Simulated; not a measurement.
# Au: projected density of states

Gold (Au) (space group Fm3̄m, No. 225); a = 4.124 Å. An r²SCAN calculation with spin–orbit coupling by the program (a plane-wave cutoff of 500 eV and 18 × 18 × 18 k-points); the density of states was taken on 30 × 30 × 30 k-points. The curves are smoothed (Gaussian, σ = 0.15 eV). Zero is the Fermi level. Much of the empty weight without a curve is what the projection leaves unassigned; the run counts them as Au 6p, though other empty shells have a part in them.

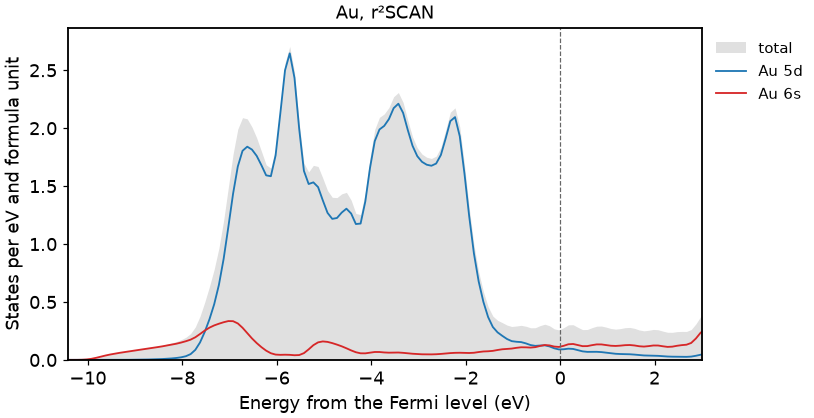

At the Fermi level lie 0.26 states per eV and formula unit, a mix of Au 6s (44 %) and Au 5d (35 %). That is read off the smoothed curve; the run's unsmoothed value, 0.20, hangs more on the mesh. In the bands from −9.8 to 0 eV the Au 5d states hold 9.7 electrons per atom, on average at −4.4 eV. The tallest filled peak in the plot stands near −5.7 eV and is nearly all Au 5d (98 %).

Measured cost: 18 s on 4 threads of Intel Xeon 6975P-C (Granite Rapids), shared host (SCF and DOS, r2SCAN, spin-orbit, Au, 1 atom, k-mesh 18×18×18, cutoff 500 eV, dense mesh 30×30×30).
